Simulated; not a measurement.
# BAs: how the gap follows the volume

BAs in the cubic space group F4̄3m, a = 4.782 Å. The volume was set and the cell shape and atoms relaxed; bands by the unnamed code with r²SCAN and spin–orbit coupling. The gap is that between the band edges, searched over the whole zone.

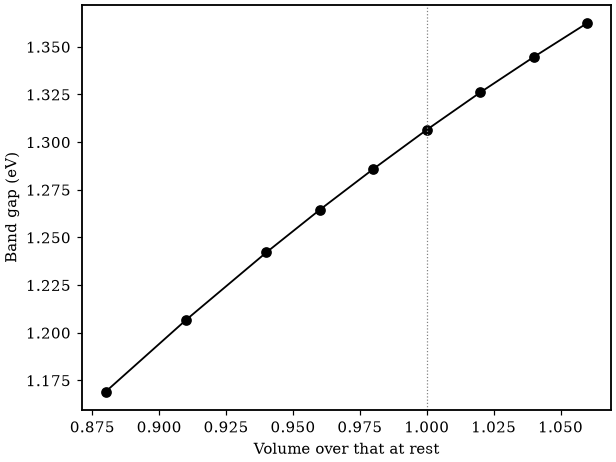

Around the cell at rest the gap widens as the crystal expands: dE_g/d(ln V) is 1.0 eV, or −7 meV/GPa. r²SCAN as a rule gives gaps that are too small; their change with strain is more reliable.

Values given without a source come from calculations.

Wall times in the study that this comes from, which may hold more runs than are used here (unnamed code, r2SCAN, spin-orbit, BAs, 2 atoms, cutoff 500 eV), all on 4 threads of Intel Xeon at 2.50GHz (Skylake/Cascade Lake), shared host:

| run | k-mesh | dense mesh | runs | wall time |
| --- | --- | --- | --- | --- |
| SCF | 6×6×6 | – | 1 | 5.3 s |
| cell relaxation | 8×8×8 | – | 2 | 31 to 52 s each |
| SCF | 8×8×8 | – | 9 | 14 to 19 s each |
| SCF, dense-mesh levels and bands, from a saved state | 8×8×8 | 16×16×16 | 7 | 30 to 38 s each |
| SCF and states at listed k-points, from a saved state | 8×8×8 | – | 22 | 14 to 29 s each |
| SCF, dense-mesh levels and bands, from a saved state | 8×8×8 | 14×14×14 | 2 | 30 to 32 s each |

Each time is that of one step. Some steps read the files of earlier runs, which need not all be listed here.
